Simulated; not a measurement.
**CHGeSi+ (quintet): one geometry, many settings**

Aim: run CHGeSi+ (quintet) at one geometry under a spread of methods and options, and see what each costs and gives.

Method: the settings change from run to run; program: unnamed code, Gaussian basis.

27 further runs of the same task are left out: 15 that didn't finish, 12 set aside as unsound or not needed. Runs told in other sessions of the task aren't counted.

## (1) What is computed

The geometry is a PBE0/def2-TZVP stationary point (not a proven minimum) of the parent state, kept for this charge and spin. No spin-orbit coupling is included. The filled d shell of Ge may be among the frozen orbitals whatever the setting's name suggests.

4 atoms, charge 1, spin multiplicity 5.

Atoms are counted from 1 here; the program's logs count them from 0.

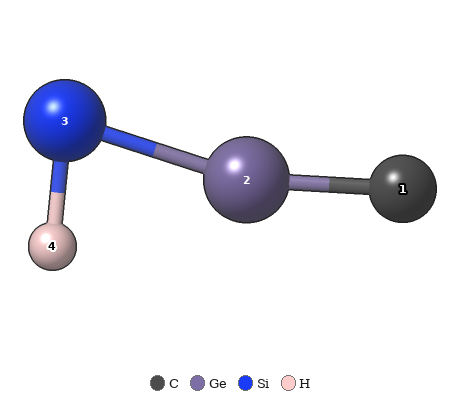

The geometry (carbon dark grey, germanium purple, silicon blue, hydrogen pink); atoms are numbered from 1 in the order of the file.

## (2) BCCD(T) on ROHF/cc-pVDZ

in.yaml

```yaml
crystal:
  periodic: [false, false, false]
  atoms:
    - {symbol: C, position_ang: [0.000000, -0.214501, 2.273453]}
    - {symbol: Ge, position_ang: [0.000000, 0.078542, 0.391845]}
    - {symbol: Si, position_ang: [0.000000, -0.160665, -1.922927]}
    - {symbol: H, position_ang: [0.000000, 1.372452, -1.749119]}
basis:
  gaussian: {orbitals: cc-pVDZ}
total_charge: 1
magnetization: {spin_polarized: false, initial_magnetization: 4}
correlation: {method: bccd_t, electrons: outside_noble_gas}
accuracy: high
output: {forces: true}
```

Started as:

```console
> dft run in.yaml --threads 1 --pin off --events-out ev --progress --plain --max-ram 2393MiB
```

The log of the run (excerpt; [...] marks lines left out):

```text
Functional definition: HF
  name "HF"
  cite "Fock, Z. Phys. 61, 126 (1930) doi:10.1007/BF01340294"
  parent pbe
[...]
1322 factors; integrals over basis functions are off by at most 4.4e-9 eV
[...]
mean field -65367.79740333 eV, -2402.2222466878 hartree, gradient 3.5e-8 eV, S^2 6.000000; 8 other end points of the search recorded, 0 dependent functions left out
[...]
determinant -65367.79740333 eV, -2402.2222466878 hartree, with singles and doubles -65374.47459361 eV, -2402.4676289046 hartree
determinant -65366.56023693 eV, -2402.1767816613 hartree, with singles and doubles -65372.96414008 eV, -2402.4121207612 hartree
determinant -65365.57795143 eV, -2402.1406833349 hartree, with singles and doubles -65372.71612059 eV, -2402.4030062132 hartree
determinant -65365.02117162 eV, -2402.1202220542 hartree, with singles and doubles -65372.69904290 eV, -2402.4023786198 hartree
determinant -65364.32476512 eV, -2402.0946295875 hartree, with singles and doubles -65371.55006764 eV, -2402.3601545576 hartree
20 core orbitals not correlated: weight in the atoms' cores, before any rotation towards them, 0.999 or more for the frozen orbitals, at most 0.001 for the correlated occupied ones
reference -65367.79740333 eV, -2402.2222466878 hartree; 8, 4 occupied and 36, 40 virtual orbitals, 1322 factors
second order -5.30576638 eV of doubles, -0.05898102 eV of singles
cycle   1  -6.67058997 eV  change    6.6e-3 eV  update   3.0e-2
[...]
cycle  34  -6.67053883 eV  change  -3.8e-10 eV  update  8.2e-10
perturbative correction -0.38926271 eV, -0.0143051409 hartree
[...]
Total energy: -65374.85720487 eV, -2402.4816896092 hartree
Atom 0 at     0.000000    -0.214501     2.273453 Å, force     0.000000    -0.097419     0.618445 eV/Å
Atom 1 at     0.000000     0.078542     0.391845 Å, force    -0.000000     0.068722    -0.129910 eV/Å
Atom 2 at     0.000000    -0.160665    -1.922927 Å, force     0.000000     0.007068    -0.370081 eV/Å
Atom 3 at     0.000000     1.372452    -1.749119 Å, force     0.000000     0.021629    -0.118453 eV/Å
Dipole moment:     0.000000     0.003209    -0.290631 e Å
```

Run time: 80 s. Hardware: 1 thread of Arm Neoverse V1, shared host; peak memory 0.48 GiB.

From the report: correlation -7.0598 eV; largest double amplitude 0.11.

## (3) BCCD/cc-pVDZ

Changes to in.yaml since step 2:

```diff
@@ -11,4 +11,4 @@
 magnetization: {spin_polarized: false, initial_magnetization: 4}
-correlation: {method: bccd_t, electrons: outside_noble_gas}
-accuracy: high
+hamiltonian: {xc: {name: B3LYP}}
+correlation: {method: bccd, electrons: outside_noble_gas, diis_vectors: 2}
 output: {forces: true}
```

Launched as before.

The log of the run (excerpt; [...] marks lines left out):

```text
Functional definition: B3LYP
  name "B3LYP"
  cite "Stephens, Devlin, Chabalowski & Frisch, J. Phys. Chem. 98, 11623 (1994) doi:10.1021/j100096a001"
  cite "Becke, Phys. Rev. A 38, 3098 (1988) doi:10.1103/PhysRevA.38.3098"
  cite "Lee, Yang & Parr, Phys. Rev. B 37, 785 (1988) doi:10.1103/PhysRevB.37.785"
  cite "Vosko, Wilk & Nusair, Can. J. Phys. 58, 1200 (1980) doi:10.1139/p80-159"
[...]
690 factors; integrals over basis functions are off by at most 1.2e-3 eV
[...]
mean field -65434.07456712 eV, -2404.6578875330 hartree, gradient 3.1e-6 eV, S^2 6.000000; 0 other end points of the search recorded, 0 dependent functions left out
[...]
20 core orbitals not correlated: weight in the atoms' cores, before any rotation towards them, 0.999 or more for the frozen orbitals, at most 0.001 for the correlated occupied ones
reference -65366.67710530 eV, -2402.1810764948 hartree; 8, 4 occupied and 36, 40 virtual orbitals, 690 factors
second order -6.41963414 eV of doubles, -0.50251825 eV of singles
cycle   1  -7.16961098 eV  change   -2.5e-1 eV  update   1.2e-1
[...]
cycle  34  -7.55791247 eV  change    1.7e-7 eV  update   7.9e-7
[...]
Total energy: -65374.23501777 eV, -2402.4588246551 hartree
Atom 0 at     0.000000    -0.214501     2.273453 Å, force    -0.000000    -0.069496     0.546160 eV/Å
Atom 1 at     0.000000     0.078542     0.391845 Å, force     0.000000     0.038584    -0.060138 eV/Å
Atom 2 at     0.000000    -0.160665    -1.922927 Å, force     0.000000     0.059830    -0.379339 eV/Å
Atom 3 at     0.000000     1.372452    -1.749119 Å, force    -0.000000    -0.028918    -0.106683 eV/Å
Dipole moment:    -0.000000     0.010272    -0.265648 e Å
```

Run time: 24 s. Hardware: 1 thread of Arm Neoverse V1, shared host; peak memory 0.26 GiB.

From the report: correlation -7.5579 eV; largest double amplitude 0.11.

## (4) BCCD(T) on UHF/cc-pVDZ

in.yaml

```yaml
crystal:
  periodic: [false, false, false]
  atoms:
    - {symbol: C, position_ang: [0.000000, -0.214501, 2.273453]}
    - {symbol: Ge, position_ang: [0.000000, 0.078542, 0.391845]}
    - {symbol: Si, position_ang: [0.000000, -0.160665, -1.922927]}
    - {symbol: H, position_ang: [0.000000, 1.372452, -1.749119]}
basis:
  gaussian: {orbitals: cc-pVDZ, fitting: {mean_field: def2-universal-jkfit}}
total_charge: 1
magnetization: {spin_polarized: true, initial_magnetization: 4}
correlation: {method: bccd_t, electrons: outside_noble_gas}
output: {forces: true}
```

The command is unchanged.

The log of the run (excerpt; [...] marks lines left out):

```text
Functional definition: HF
  name "HF"
  cite "Fock, Z. Phys. 61, 126 (1930) doi:10.1007/BF01340294"
  parent pbe
[...]
487 factors; integrals over basis functions are off by at most 3.7e-1 eV
[...]
mean field -65367.88500575 eV, -2402.2254660176 hartree, gradient 1.2e-6 eV, S^2 6.008347; 14 other end points of the search recorded, 0 dependent functions left out
determinant -65367.88500575 eV, -2402.2254660176 hartree, with singles and doubles -65374.47812307 eV, -2402.4677586102 hartree
determinant -65366.69113603 eV, -2402.1815921147 hartree, with singles and doubles -65372.97638648 eV, -2402.4125708082 hartree
determinant -65366.66397049 eV, -2402.1805937994 hartree, with singles and doubles -65372.78508257 eV, -2402.4055405191 hartree
determinant -65365.47423423 eV, -2402.1368717983 hartree, with singles and doubles -65371.37922504 eV, -2402.3538762081 hartree
[...]
20 core orbitals not correlated: weight in the atoms' cores, before any rotation towards them, 0.999 or more for the frozen orbitals, at most 0.001 for the correlated occupied ones
reference -65367.88500575 eV, -2402.2254660176 hartree; 8, 4 occupied and 36, 40 virtual orbitals, 487 factors
second order -5.26570640 eV of doubles, -0.00000000 eV of singles
cycle   1  -6.58331874 eV  change    9.8e-3 eV  update   2.9e-2
[...]
cycle  20  -6.58349062 eV  change   -7.6e-8 eV  update   1.8e-7
perturbative correction -0.38927210 eV, -0.0143054859 hartree
[...]
Total energy: -65374.85776847 eV, -2402.4817103212 hartree
Atom 0 at     0.000000    -0.214501     2.273453 Å, force     0.000000    -0.097529     0.619990 eV/Å
Atom 1 at     0.000000     0.078542     0.391845 Å, force    -0.000000     0.068863    -0.132043 eV/Å
Atom 2 at     0.000000    -0.160665    -1.922927 Å, force    -0.000000     0.005101    -0.370011 eV/Å
Atom 3 at     0.000000     1.372452    -1.749119 Å, force     0.000000     0.023565    -0.117936 eV/Å
Dipole moment:     0.000000     0.003183    -0.290551 e Å
```

It took 31 s on 1 thread of Arm Neoverse V1, shared host.

From the report: ⟨S²⟩ of the determinant 6.008 (pure quintet: 6.00); correlation -6.9728 eV; largest double amplitude 0.11.

## (5) The runs in one table

```
                           level         correlated  functions  energy (eV)  time
         BCCD(T) on ROHF/cc-pVDZ  outside noble gas         64  -65374.8572  80 s
BCCD/cc-pVDZ (on B3LYP orbitals)  outside noble gas         64  -65374.2350  24 s
          BCCD(T) on UHF/cc-pVDZ  outside noble gas         64  -65374.8578  31 s
```

## (6) Results

```
quantity                                   value
    runs                                       3
quickest  BCCD/cc-pVDZ (on B3LYP orbitals), 24 s
 slowest           BCCD(T) on ROHF/cc-pVDZ, 80 s
```

What this shows: Total energies in different bases, with other cores or another treatment of relativity can't be set against each other. «valence» and «outside noble gas» are the program's key words; the logs give how many orbitals each freezes, and for Ga to Kr the 3d shell needn't follow the word's plain sense. BCCD(T) on ROHF/cc-pVDZ took 3 times as long as BCCD/cc-pVDZ (on B3LYP orbitals); the jobs differ in more than the method.
